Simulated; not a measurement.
# Real and imaginary parts of ε for BaTiO₃

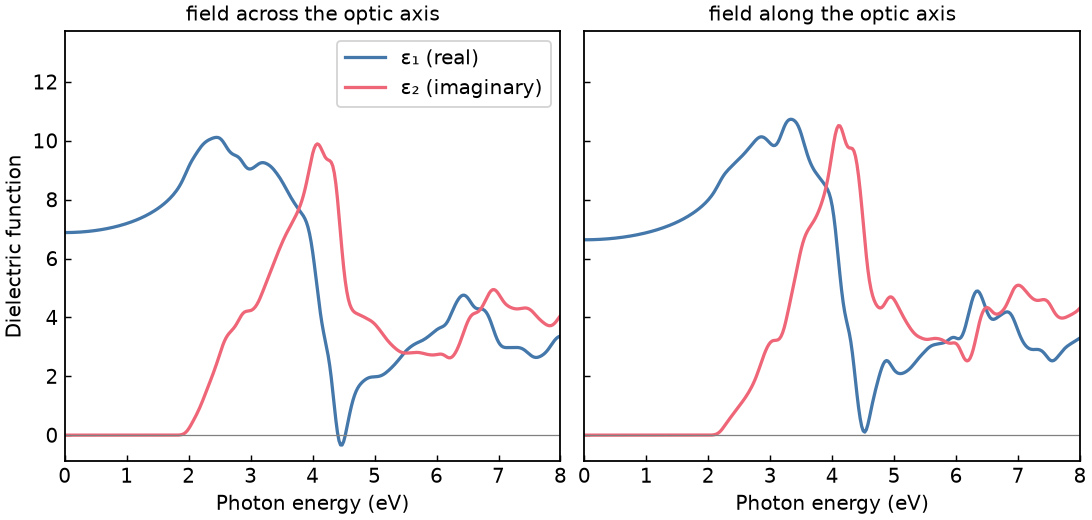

BaTiO₃ in the tetragonal space group P4mm; a = 4.000 Å and c = 4.018 Å. The run used LDA, for independent particles, on a mesh of 8 × 8 × 8 k-points with the bands interpolated in between, with Gaussian lines of 0.17 eV full width.

The curve of ε₁ starts from ε∞ = 6.88 with the field across the optic axis, which gives a refractive index of 2.62 for light well below the gap. ε₂ is largest at 4.1 eV, where it reaches 9.89, with a further clear peak at 6.9 eV. With the field along the optic axis, ε₁ starts from 6.64 (an index of 2.58). ε₂ is largest at 4.1 eV, where it reaches 10.5, with a further clear peak at 7.0 eV. The smallest vertical gap is 2.00 eV; what little ε₂ shows below it comes from the line width.

The attraction between electron and hole is left out; it would move strength to lower energies. Local fields are left out too. The smallest gap of all, 1.75 eV, is indirect; the weak absorption that sets in there needs phonons and is missing here. LDA as a rule gives too small gaps, so direct absorption probably starts at a higher energy in the real crystal.

Unless a measurement is named, the values are calculated.

Run time: 36 s on 4 threads of Intel Xeon at 2.70GHz, shared host (SCF, optical response and bands, LDA, BaTiO3, 5 atoms, k-mesh 6×6×6, cutoff 420 eV, dense mesh 8×8×8).
